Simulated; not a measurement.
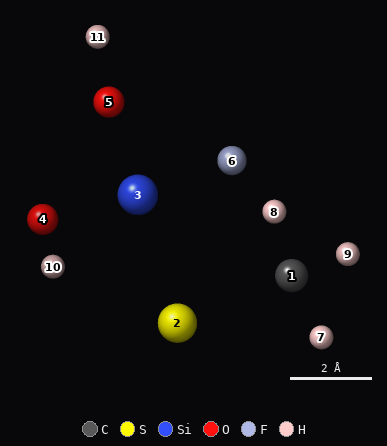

**Figure 1.** The structure as given in the input (ball-and-stick view, seen at an oblique angle; atoms are numbered from 1 in the order of the input). Sticks are drawn by distance; a stretched bond gets none, so the picture shows separate pieces.

## Single-point calculation of CH5FO2SSi

- system: CH5FO2SSi
- method: RKS r2SCAN0-d3bj/aug-cc-pVTZ

Some settings of this run were made unusual or wrong on purpose. The geometry comes from this level: PBE0-D4/def2-TZVP. Figures and captions count atoms from 1; the log counts them from 0 in places.

### Input file
```yaml
crystal:
  periodic: [false, false, false]
  atoms:
    - {symbol: C, position_ang: [-1.807263, -0.327923, 3.297023]}
    - {symbol: S, position_ang: [1.463617, -0.717251, 2.305896]}
    - {symbol: Si, position_ang: [1.081009, 0.211194, -1.526074]}
    - {symbol: O, position_ang: [3.833077, 0.346549, -2.882515]}
    - {symbol: O, position_ang: [-0.669445, -1.862380, -2.951859]}
    - {symbol: F, position_ang: [-0.263679, 2.905111, -1.775848]}
    - {symbol: H, position_ang: [-1.853728, -0.724215, 5.316074]}
    - {symbol: H, position_ang: [-3.025805, -1.664317, 2.316217]}
    - {symbol: H, position_ang: [-2.449026, 1.599174, 2.970210]}
    - {symbol: H, position_ang: [4.973059, 1.655360, -2.364540]}
    - {symbol: H, position_ang: [-1.158229, -1.529014, -4.665278]}
basis:
  gaussian: {orbitals: aug-cc-pVTZ, final_grid: {core_spheres: 20, valence_spheres: 16, degree: 47}}
hamiltonian: {xc: {name: r2SCAN0}, dispersion: d3bj}
scf: {lower_state_search: off}
output: {forces: true}
```

Hardware: 4 threads of Arm Neoverse V2, 23 GiB of memory available, shared host.

Launched with:
```bash
dft run in.yaml --threads 4 --pin off --events-out ev --progress --plain --max-ram 10444MiB
```

### The program's output
```
Warning: the engine holds no damping parameters fitted to this dispersion correction and functional, so the run takes those fitted to r2scan0 beside the three-body term, which d3bj leaves out (hamiltonian.dispersion, under Limitations)
Functional definition: r2SCAN0
  name "r2SCAN0"
  cite "Bursch, Neugebauer, Ehlert & Grimme, J. Chem. Phys. 156, 134105 (2022) doi:10.1063/5.0086040"
  cite "Furness, Kaplan, Ning, Perdew & Sun, J. Phys. Chem. Lett. 11, 8208 (2020) doi:10.1021/acs.jpclett.0c02405"
  cite "Furness, Kaplan, Ning, Perdew & Sun, J. Phys. Chem. Lett. 11, 9248 (2020) doi:10.1021/acs.jpclett.0c03077"
  parent r2scan
  parameter a = 0.25
  parameter k0 = 0.174
  parameter k1 = 0.065
  parameter a1 = 4.9479
  exchange = (1 - a)*r2scan_x(k0 = k0, k1 = k1, a1 = a1) + a*exact_x
  correlation = r2scan_c
these checks for a lower state are left out or cut short: stability, starts, cluster_reference, orbital_swaps, neighbouring_geometries, increment
1880 factors; their error is unknown
mean field evaluation 1: about -26564.7318 eV, gradient 1.2e2 eV
mean field evaluation 2: about -25691.5544 eV, gradient 3.1e2 eV
mean field evaluation 4: about -26054.6673 eV, gradient 2.2e2 eV
mean field evaluation 8: about -26600.0002 eV, gradient 1.2e1 eV
mean field evaluation 16: about -26600.9258 eV, gradient 2.3e-1 eV
mean field -26601.00393756 eV, -977.5688638973 hartree, gradient 1.5e-6 eV, S^2 0.000000; 0 other end points of the search recorded, 0 dependent functions left out
the calculation of the forces begins
reference -26601.00396727 eV, -977.5688649889 hartree; 33, 33 occupied and 366, 366 virtual orbitals, 1880 factors
Total energy: -26601.07657565 eV, -977.5715332979 hartree
Atom 0 at    -1.807263    -0.327923     3.297023 Å, force    -2.149747     0.205470     0.902554 eV/Å
Atom 1 at     1.463617    -0.717251     2.305896 Å, force    -1.289684     0.316398    -0.377083 eV/Å
Atom 2 at     1.081009     0.211194    -1.526074 Å, force    -0.299229     0.800216    -1.217377 eV/Å
Atom 3 at     3.833077     0.346549    -2.882515 Å, force     1.416313     3.132927     1.993020 eV/Å
Atom 4 at    -0.669445    -1.862380    -2.951859 Å, force    -0.285298     1.872698    -3.464123 eV/Å
Atom 5 at    -0.263679     2.905111    -1.775848 Å, force     0.976500    -1.982283     0.227988 eV/Å
Atom 6 at    -1.853728    -0.724215     5.316074 Å, force     0.178995     0.616252    -3.255127 eV/Å
Atom 7 at    -3.025805    -1.664317     2.316217 Å, force     2.050780     2.110126     1.504926 eV/Å
Atom 8 at    -2.449026     1.599174     2.970210 Å, force     1.142246    -3.066301     0.453417 eV/Å
Atom 9 at     4.973059     1.655360    -2.364540 Å, force    -3.111018    -3.325774    -1.230953 eV/Å
Atom 10 at    -1.158229    -1.529014    -4.665278 Å, force     1.370142    -0.679729     4.462758 eV/Å
Dipole moment:    -0.321606    -0.648723     1.224280 e Å
Checks for a lower state left out: stability, starts, cluster_reference, orbital_swaps, neighbouring_geometries, increment
```

### What the run reported

- outcome: converged
- total energy: −26601.0766 eV
- mean-field energy: −26601.0040 eV
- dispersion energy: −0.0726 eV
- largest force (length of the vector): 4.718 eV/Å
- dipole moment: 6.83 D
- wall time: 30 s (CPU time 1.9 min)
- peak memory: 1.6 GiB

### What went wrong

The input was spoiled on purpose: the coordinates are scaled as if typed in the wrong unit. The run converged all the same; its numbers are those of the faulty input and shouldn't be used. Warnings of the run: the dispersion correction has no parameters fitted for this combination and takes those fitted for R2SCAN0 with other terms.
